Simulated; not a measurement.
# SnO2 (Pnnm): the gap up the ladder of methods, part 2 of 2

Wanted: a ladder of band gaps for SnO2 (Pnnm), from density functionals to G0W0.

Density functionals, hybrids and G0W0, plane waves, PAW. Known limits of the many-body steps: finite bands, screening cutoff and k mesh; no spin-orbit coupling in G0W0.

So far. Step 5 (r2SCAN on the 6×6×8 mesh): Over mesh and listed points the gap is 1.399 eV, direct, at k = Γ. The pressure in this cell is -8 GPa; the cell is kept. r2SCAN against PBE: 1.399 − 0.801 = +0.598 eV. The runs also differ in plane-wave cutoff (420 eV and 500 eV), and the valence top lies at another k point, so how much of this comes from the functional alone is not known. Step 6 (HSE06 on the 4×4×4 mesh): Over mesh and listed points the gap is 2.427 eV, direct, at k = Γ.

In doubt: masses and optical values from hybrid runs of this build are listed as unsure (step 10), which bears on the screening that GW takes from such a start.

## 7. PBE0 on the 4×4×4 mesh

PBE0 mixes in a quarter of exact exchange at all distances.

This step: DFT, PBE0, plane waves, PAW.

The input, input.yaml:

```yaml
crystal:
  lattice:
    - [4.788004, 0.0, 0.0]
    - [0.0, 4.866582, 0.0]
    - [0.0, 0.0, 3.240898]
  atoms:
    - { symbol: Sn, position: [0.5, 0.5, 0.5] }
    - { symbol: Sn, position: [0.0, 0.0, 0.0] }
    - { symbol: O, position: [0.291855, 0.321042, 0.0] }
    - { symbol: O, position: [0.791855, 0.178958, 0.5] }
    - { symbol: O, position: [0.208145, 0.821042, 0.5] }
    - { symbol: O, position: [0.708145, 0.678958, 0.0] }
kpoints:
  mp_grid: { grid: [4, 4, 4] }
  band_path:
    path:
      - [0.0, 0.0, 0.0]
      - [0.5, 0.0, 0.0]
      - [0.5, 0.5, 0.0]
      - [0.0, 0.5, 0.0]
      - [0.0, 0.0, 0.5]
      - [0.5, 0.0, 0.5]
      - [0.5, 0.5, 0.5]
      - [0.0, 0.5, 0.5]
      - [0.05, 0.0, 0.0]
    npoints: 1
hamiltonian:
  xc: pbe0
scf:
  occupations: { method: fixed }
  n_extra_bands: 6
output:
  forces: true
  stress: true
  eigenvalues: true
```

The run is started by

```
$ dft run input.yaml --threads 3 --pin off --max-ram 64512MiB --backend cuda --events-out ev --progress --plain --runs-dir out --devices 1 --max-vram 24GiB  # rebuilt from the run's record
```

Numbers of over 12 decimals in the logs are rounded to 6 here.

What it wrote:

```text
[...]
GPUs: using 1 of 1 available (devices: 1).
[...]
GPU FFT provider: cuFFT
GPU libraries: cuBLAS 13.8.2, cuFFT 12.4.0, cuSOLVER 12.3.4
Crystal: 6 atoms, lattice volume = 75.517 Å³
Basis set: ecut = 420 eV, 1479 PW (Γ), exchange–correlation on 72×72×48 points (8 copies of the dense FFT grid, shifted against one another)
[...]
--- Band table (eV; the first three rows and the last of 27) ---
  k-point 0: bands = [... 22 lower, 6.0060, 6.3645, 6.3823, 6.9373, 10.0736, 15.4424, 15.5961, 15.7708, ... 2 higher]
  k-point 1: bands = [... 22 lower, 4.6314, 6.2175, 6.3115, 6.4872, 12.7948, 16.2719, 17.7781, 17.9110, ... 2 higher]
  k-point 2: bands = [... 22 lower, 5.3592, 5.3592, 5.7796, 5.7796, 15.4301, 15.4301, 19.1668, 19.1668, ... 2 higher]
  k-point 26: bands = [... 22 lower, 6.0813, 6.0813, 6.1769, 6.1769, 14.0286, 14.0286, 18.3078, 18.3078, ... 2 higher]
[key lines of the parts left out:]
Free energy (F): -14324.281289 eV
Fermi energy:    6.937307 eV
P = ⅓ Tr σ = -9.7651 GPa (-97.651 kbar)
```

Run time: 20 s. Hardware: 1 × NVIDIA H100 80GB HBM3 (shared by 3 runs) with 3 threads of AMD EPYC 7R13 (Zen 3), shared host; peak memory 2.2 GiB; 36 s of CPU time.

This step gave:

```
gap                     : 3.136 eV
valence top at          : Γ
conduction bottom at    : Γ
least direct gap        : 3.136 eV
exact-exchange fraction : 0.25
```

Over mesh and listed points the gap is 3.136 eV, direct, at k = Γ. PBE0 against HSE06: 3.136 − 2.427 = +0.709 eV, with the same mesh, files and cutoff, and both edges at the same k points. The program's warnings for this run: stress exchange threshold loose; stress scf threshold loose.

## 8. DDH-PBE0 on the 4×4×4 mesh

The input asks for a share of exact exchange of one over the crystal's ε∞, which the program works out first.

This step: DFT, dielectric-dependent PBE0 (fraction 1/eps_inf of PBE), plane waves, PAW.

Edit input.yaml of step 7 so:

```diff
@@ -12,2 +12,3 @@
     - { symbol: O, position: [0.708145, 0.678958, 0.0] }
+  host: atoms
 kpoints:
@@ -27,3 +28,6 @@
 hamiltonian:
-  xc: pbe0
+  xc:
+    exchange: pbe
+    correlation: pbe
+    exx: { coeff: inverse_dielectric }
 scf:
```

What it wrote:

```text
[...]
the fraction of exact exchange is that of a crystal of Sn2O4
GPUs: using 1 of 1 available (devices: 1).
[...]
a weight of exact exchange comes from the crystal, and the text's number only plans the run
Solving k-mesh 4×4×4 for the fraction of exact exchange
[...]
--- Band table (eV; the first three rows and the last of 27) ---
  k-point 0: bands = [... 22 lower, 6.2909, 6.6774, 6.6935, 7.2609, 9.9368, 15.2456, 15.4328, 15.6043, ... 2 higher]
  k-point 1: bands = [... 22 lower, 4.9236, 6.5362, 6.6266, 6.8195, 12.6344, 16.0433, 17.5844, 17.7138, ... 2 higher]
  k-point 2: bands = [... 22 lower, 5.7058, 5.7058, 6.1212, 6.1212, 15.2136, 15.2136, 18.9658, 18.9658, ... 2 higher]
  k-point 26: bands = [... 22 lower, 6.4060, 6.4060, 6.5153, 6.5153, 13.8459, 13.8459, 18.1290, 18.1290, ... 2 higher]
[key lines of the parts left out:]
Free energy (F): -14323.070037 eV
Fermi energy:    7.260922 eV
P = ⅓ Tr σ = -8.1334 GPa (-81.334 kbar)
```

Elapsed: 64 s, on 1 × NVIDIA H100 80GB HBM3 (shared by 3 runs) with 3 threads; peak memory 2.4 GiB.

Numbers from this step:

```yaml
gap: 2.676 eV
valence_top_at: Γ
conduction_bottom_at: Γ
least_direct_gap: 2.676 eV
exact_exchange_fraction: 0.2036
```

Over mesh and listed points the gap is 2.676 eV, direct, at k = Γ. DDH-PBE0 against PBE0: 2.676 − 3.136 = −0.460 eV, with the same mesh, files and cutoff, and both edges at the same k points. The program's warnings for this run: stress exchange threshold loose; stress scf threshold loose.

## 9. G0W0@PBE, 4×4×4 mesh, 485 empty bands, screening to 200 eV

G0W0 replaces the xc potential by a self-energy built once from the orbitals of the start. Levels are corrected in the window of bands that the input names, at points of the mesh.

This step: G0W0 on PBE, plane waves, PAW.

The input, input.yaml:

```yaml
crystal:
  lattice:
    - [4.788004, 0.0, 0.0]
    - [0.0, 4.866582, 0.0]
    - [0.0, 0.0, 3.240898]
  atoms:
    - { symbol: Sn, position: [0.5, 0.5, 0.5] }
    - { symbol: Sn, position: [0.0, 0.0, 0.0] }
    - { symbol: O, position: [0.291855, 0.321042, 0.0] }
    - { symbol: O, position: [0.791855, 0.178958, 0.5] }
    - { symbol: O, position: [0.208145, 0.821042, 0.5] }
    - { symbol: O, position: [0.708145, 0.678958, 0.0] }
kpoints:
  mp_grid: { grid: [4, 4, 4] }
hamiltonian:
  xc: pbe
scf:
  occupations: { method: fixed }
gw:
  n_empty_bands: 485
  ecut_chi: 200.0
  qp_bands: [v2, c2]
  qp_kpoints: band_edges
  screening: { model: contour_deformation }
```

What it wrote:

```text
GPUs: using 1 of 1 available (devices: 1).
[...]
GPU FFT provider: cuFFT
GPU libraries: cuBLAS 13.8.2, cuFFT 12.4.0, cuSOLVER 12.3.4
Crystal: 6 atoms, lattice volume = 75.517 Å³
Basis set: ecut = 420 eV, 1479 PW (Γ)
Bands: 32, of which v1, the nominal top of the filled ones, is band 26 counted from 1 (25 counted from 0)
Symmetry: 8 space group operations
[...]
k-points: 27 of 64
[...]
22    28     13.4482   -14.6920    -4.4735   -19.9763  0.7727    14.2859    14.2590  root ?
    26    25      7.9792   -26.5194     5.3561   -20.2359  0.7148     7.0104     7.0519  root
    26    26      7.9792   -26.5194     5.3561   -20.2359  0.7148     7.0104     7.0519  root
    26    27     13.0751   -13.4591    -4.4057   -18.6009  0.7868    13.8307    13.8113  root
    26    28     13.0751   -13.4591    -4.4057   -18.6009  0.7868    13.8307    13.8113  root
[key lines of the parts left out:]
SCF converged after 6 iterations
Free energy (F): -14317.945827 eV
Fermi energy:    8.635400 eV
```

Elapsed: 40 s, on 1 × NVIDIA H100 80GB HBM3 (shared by 3 runs) with 3 threads; peak memory 2.6 GiB; 64 s of CPU time.

Numbers from this step:

```yaml
bands_summed: 511
rpa_eps_infinity_on_this_mesh_eigenvalues: 5.179, 5.409, 5.441
plane_waves_in_the_screening_matrix: 495
g0w0_gap_over_the_corrected_points: 1.989 eV
k_of_the_valence_top: 0, 0, 0
k_of_the_conduction_bottom: 0, 0, 0
starting_gap_on_the_mesh: 0.8051 eV
z_at_the_valence_top: 0.7278
z_at_the_conduction_bottom: 0.7955
least_direct_g0w0_gap_over_the_corrected_points: 1.989 eV
```

Over 15 of 27 irreducible mesh points the G0W0 gap is 1.989 eV, direct, at k = Γ. The PBE gap of this run on the mesh is 0.805 eV. The two states that bound the G0W0 gap lie that far apart at the start, so the correction of the gap is 1.989 − 0.805 = +1.184 eV. The program marks 8 of the 60 corrected levels as in doubt (Σc rises), neither edge state among them.

## 10. G0W0@HSE06, 4×4×4 mesh, 485 empty bands, screening to 200 eV

This step: G0W0 on HSE06, plane waves, PAW.

Edit input.yaml of step 9 so:

```diff
@@ -15,3 +15,3 @@
 hamiltonian:
-  xc: pbe
+  xc: hse06
 scf:
```

What it wrote:

```text
GPUs: using 1 of 1 available (devices: 1).
[...]
GPU FFT provider: cuFFT
GPU libraries: cuBLAS 13.8.2, cuFFT 12.4.0, cuSOLVER 12.3.4
Crystal: 6 atoms, lattice volume = 75.517 Å³
Basis set: ecut = 420 eV, 1479 PW (Γ)
Bands: 32, of which v1, the nominal top of the filled ones, is band 26 counted from 1 (25 counted from 0)
Symmetry: 8 space group operations
[...]
k-points: 27 of 64
[...]
1    27     12.4377   -15.0290    -3.6754   -19.2881  0.8244    13.0238    13.0214  root
     1    28     15.8869   -13.4507    -4.7904   -18.8629  0.8070    16.5134    16.5088  root
[...]
26    25      6.5840   -26.5391     4.6394   -21.6671  0.7712     6.3507     6.3514  root
    26    26      6.5840   -26.5391     4.6394   -21.6671  0.7712     6.3507     6.3514  root
    26    27     13.6633   -12.7467    -4.2291   -17.5064  0.8329    14.1960    14.1939  root
    26    28     13.6633   -12.7467    -4.2291   -17.5064  0.8329    14.1960    14.1939  root
[key lines of the parts left out:]
Free energy (F): -14325.403783 eV
Fermi energy:    7.337955 eV
```

Wall time 87 s (1 × NVIDIA H100 80GB HBM3 (shared by 3 runs) with 3 threads); peak memory 3 GiB; 1.9 min of CPU time.

Numbers from this step:

```yaml
bands_summed: 511
rpa_eps_infinity_on_this_mesh_eigenvalues: 3.537, 3.566, 3.928
plane_waves_in_the_screening_matrix: 495
g0w0_gap_over_the_corrected_points: 2.993 eV
k_of_the_valence_top: 0, 0, 0
k_of_the_conduction_bottom: 0, 0, 0
starting_gap_on_the_mesh: 2.427 eV
z_at_the_valence_top: 0.7763
z_at_the_conduction_bottom: 0.8434
least_direct_g0w0_gap_over_the_corrected_points: 2.993 eV
```

Over 16 of 27 irreducible mesh points the G0W0 gap is 2.993 eV, direct, at k = Γ. The HSE06 gap of this run on the mesh is 2.427 eV. The two states that bound the G0W0 gap lie that far apart at the start, so the correction of the gap is 2.993 − 2.427 = +0.566 eV. G0W0@HSE06 against G0W0@PBE with 511 bands: 2.993 − 1.989 = +1.004 eV, with the same mesh, files and cutoffs, and both edges at the same k points.

## 11. G0W0@LDA, 4×4×4 mesh, 485 empty bands, screening to 200 eV

This step: G0W0 on LDA, plane waves, PAW.

Edit input.yaml of step 10 so:

```diff
@@ -15,3 +15,3 @@
 hamiltonian:
-  xc: hse06
+  xc: lda
 scf:
```

What it wrote:

```text
GPUs: using 1 of 1 available (devices: 1).
[...]
GPU FFT provider: cuFFT
GPU libraries: cuBLAS 13.8.2, cuFFT 12.4.0, cuSOLVER 12.3.4
Crystal: 6 atoms, lattice volume = 75.517 Å³
Basis set: ecut = 420 eV, 1479 PW (Γ)
Bands: 32, of which v1, the nominal top of the filled ones, is band 26 counted from 1 (25 counted from 0)
Symmetry: 8 space group operations
[...]
k-points: 27 of 64
[...]
1    28     14.4500   -14.2261    -5.3451   -20.7616  0.7466    15.7060    15.6404  root
[...]
26    25      7.5980   -26.4211     5.3219   -20.3333  0.7076     6.7890     6.8322  root
    26    26      7.5980   -26.4211     5.3219   -20.3333  0.7076     6.7890     6.8322  root
    26    27     12.4878   -13.6078    -4.5222   -19.1500  0.7808    13.5555    13.5078  root
    26    28     12.4878   -13.6078    -4.5222   -19.1500  0.7808    13.5555    13.5078  root
[key lines of the parts left out:]
SCF converged after 7 iterations
Free energy (F): -13980.175191 eV
Fermi energy:    8.252414 eV
```

It took 24 s on 1 × NVIDIA H100 80GB HBM3 (shared by 3 runs) with 3 threads; peak memory 2.6 GiB; 45 s of CPU time.

Numbers from this step:

```yaml
bands_summed: 511
rpa_eps_infinity_on_this_mesh_eigenvalues: 5.389, 5.857, 5.886
plane_waves_in_the_screening_matrix: 495
g0w0_gap_over_the_corrected_points: 1.918 eV
k_of_the_valence_top: 0, 0, 0
k_of_the_conduction_bottom: 0, 0, 0
starting_gap_on_the_mesh: 0.6808 eV
z_at_the_valence_top: 0.7236
z_at_the_conduction_bottom: 0.7869
least_direct_g0w0_gap_over_the_corrected_points: 1.918 eV
```

Over 15 of 27 irreducible mesh points the G0W0 gap is 1.918 eV, direct, at k = Γ. The LDA gap of this run on the mesh is 0.681 eV. The two states that bound the G0W0 gap lie that far apart at the start, so the correction of the gap is 1.918 − 0.681 = +1.237 eV. G0W0@LDA against G0W0@HSE06 with 511 bands: 1.918 − 2.993 = −1.075 eV, with the same mesh, files and cutoffs, and both edges at the same k points.

## 12. The ladder

Each gap is the least one over the points named; times are wall times on shared hosts, not benchmarks. A G0W0 time includes the run's own self-consistent start. Runs with listed points see these and the mesh alone, so an edge that moves elsewhere is missed. Rows marked * are further runs, not shown as steps, whose inputs differ from the G0W0 step on the same start in the columns given; solver thresholds can differ too.

```csv
level,mesh,"files, cutoff","bands summed, screening",points,gap (eV),valence top,conduction bottom,least direct gap (eV),time
LDA,6×6×8,"soft_2 PAW, 420 eV",-,mesh and listed points,0.674,"(0.050, 0.000, 0.000)",Γ,0.683,5.2 s
PBE,6×6×8,"soft_2 PAW, 420 eV",-,mesh and path,0.801,"(0.050, 0.000, 0.000)",Γ,0.807,10 s
PBE+SOC,6×6×8,"soft_2 PAW, 420 eV",-,mesh and listed points,0.807,"(0.050, 0.000, 0.000)",Γ,0.812,9.3 s
r2SCAN,6×6×8,"soft_2 PAW, 500 eV",-,mesh and listed points,1.399,Γ,Γ,1.399,5.3 s
HSE06,4×4×4,"soft_2 PAW, 420 eV",-,mesh and listed points,2.427,Γ,Γ,2.427,36 s
PBE0,4×4×4,"soft_2 PAW, 420 eV",-,mesh and listed points,3.136,Γ,Γ,3.136,20 s
DDH-PBE0,4×4×4,"soft_2 PAW, 420 eV",-,mesh and listed points,2.676,Γ,Γ,2.676,64 s
G0W0@PBE*,4×4×4,"soft_2 PAW, 420 eV","197, 100 eV",15 of 27 irreducible mesh points,1.938,Γ,Γ,1.938,11 s
G0W0@PBE,4×4×4,"soft_2 PAW, 420 eV","511, 200 eV",15 of 27 irreducible mesh points,1.989,Γ,Γ,1.989,40 s
G0W0@HSE06,4×4×4,"soft_2 PAW, 420 eV","511, 200 eV",16 of 27 irreducible mesh points,2.993,Γ,Γ,2.993,87 s
G0W0@LDA,4×4×4,"soft_2 PAW, 420 eV","511, 200 eV",15 of 27 irreducible mesh points,1.918,Γ,Γ,1.918,24 s
```

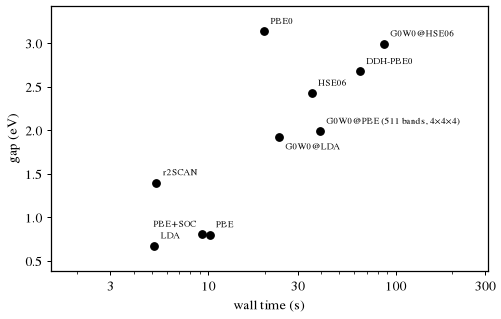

Gap against wall time for the runs shown as steps.

## 13. Results

```yaml
lda_over_mesh_and_listed_points: 0.674 eV
pbe_over_mesh_and_path: 0.801 eV
pbe_soc_over_mesh_and_listed_points: 0.807 eV
r2scan_over_mesh_and_listed_points: 1.399 eV
hse06_over_mesh_and_listed_points: 2.427 eV
pbe0_over_mesh_and_listed_points: 3.136 eV
ddh_pbe0_over_mesh_and_listed_points: 2.676 eV
g0w0_pbe_511_bands_4x4x4_over_15_of_27_irreducible_mesh_points: 1.989 eV
g0w0_hse06_over_16_of_27_irreducible_mesh_points: 2.993 eV
g0w0_lda_over_15_of_27_irreducible_mesh_points: 1.918 eV
known_limits: finite bands, screening cutoff and k mesh; no spin-orbit coupling in G0W0
```

**Reading.** The rows run from 0.674 eV (LDA) to 3.136 eV (PBE0). They differ in mesh, plane-wave cutoff, bands and screening cutoff of G0W0 and the points over which the gap was sought as well as in level, so only pairs that share these are like for like. PBE against LDA: 0.801 − 0.674 = +0.127 eV, with the same mesh, files and cutoff, and both edges at the same k points. PBE+SOC against PBE: 0.807 − 0.801 = +0.006 eV, with the same mesh, set of files (read in its fully relativistic form for the spin-orbit run) and cutoff, and both edges at the same k points. The spin-orbit run sees mesh and listed points alone, so its gap is an upper bound: the coupling can move an edge off these points, and the change over the zone, its sign included where it is small, is not known. PBE0 against HSE06: 3.136 − 2.427 = +0.709 eV, with the same mesh, files and cutoff, and both edges at the same k points. DDH-PBE0 against PBE0: 2.676 − 3.136 = −0.460 eV, with the same mesh, files and cutoff, and both edges at the same k points. G0W0@HSE06 against G0W0@PBE with 511 bands: 2.993 − 1.989 = +1.004 eV, with the same mesh, files and cutoffs, and both edges at the same k points. G0W0@LDA against G0W0@HSE06 with 511 bands: 1.918 − 2.993 = −1.075 eV, with the same mesh, files and cutoffs, and both edges at the same k points. The dielectric-dependent hybrid took 0.204 of exact exchange, against 0.25 in PBE0. G0W0@PBE (511 bands, 4×4×4) moves the gap of its own start on the mesh by 1.989 − 0.805 = +1.184 eV, between the same two levels. Over mesh and path, PBE puts the valence top at k = (0.050, 0.000, 0.000), where no G0W0 correction was computed. The G0W0 gap over the whole zone is therefore not known from this run; at its settings it can only be equal to or under the 1.989 eV found, and no correction is carried over from another point. For the start itself the gap is 0.801 eV over mesh and path and 0.805 eV on the mesh of the G0W0 run, in runs that differ in mesh (6×6×8 and 4×4×4). G0W0@HSE06 moves the gap of its own start on the mesh by 2.993 − 2.427 = +0.566 eV, between the same two levels. Both edges that HSE06 shows over mesh and listed points lie at k points where levels were corrected. Levels at other points were not corrected, so a lower G0W0 gap elsewhere in the zone is not ruled out. G0W0@LDA moves the gap of its own start on the mesh by 1.918 − 0.681 = +1.237 eV, between the same two levels. Over mesh and listed points, LDA puts the valence top at k = (0.050, 0.000, 0.000), where no G0W0 correction was computed. The G0W0 gap over the whole zone is therefore not known from this run; at its settings it can only be equal to or under the 1.918 eV found, and no correction is carried over from another point. For the start itself the gap is 0.674 eV over mesh and listed points and 0.681 eV on the mesh of the G0W0 run, in runs that differ in mesh (6×6×8 and 4×4×4). What spin-orbit coupling does to the G0W0 levels was not computed, so no sum with the G0W0 gap is formed. For G0W0@PBE: from 197 bands and 100 eV to 511 bands and 200 eV the gap moves by 1.989 − 1.938 = +0.051 eV; bands and screening cutoff rise together, so their parts are not told apart. Two runs can't test a law of convergence, so the limit is not known. The other G0W0 rows are shown at one basis each (511 bands), so their distance from the limit is not known here. For G0W0@PBE (511 bands, 4×4×4): the program marks 8 of the 60 corrected levels as in doubt (Σc rises), neither edge state among them. The G0W0 runs are scalar-relativistic. No pair of G0W0 runs that differ in the mesh alone is shown (4×4×4 is a supercell whose nearest images lie 13 Å apart), so the error from the mesh is not known here. G0W0 is shown with one set of atomic data (soft_2 PAW), so the error from the files is not known here.

[Paths, hosts, dates, memory and timing lines, banners, echoed tables and standing remarks are left out of the program output.]

[Logs are printed without paths, hosts, clocks, repeated set-up lines and the standing remarks that a program may print on its own settings, such as how far it seeks lower states.]

[Runs of the session that timed out or met a known fault of the program may be left out.]

[Cells called generated may have been cut or substituted from an entry of the Crystallography Open Database or the Materials Project.]

[Hosts, paths, dates, database ids (printed as entryN), source tags and the programs' standing remarks are cut or masked in the printed files.]

[Where an RPA ε∞ is given, it is that of the G0W0 mesh and is not shown converged in it. Names of k-points follow the symmetry that the program found, which can be lower than the space group named. Band edges on a path are those of the sampled points; other points can move an edge, and change direct to indirect where valleys lie close.]

[Hybrid gaps are those of their k-mesh and are not shown converged in it.]
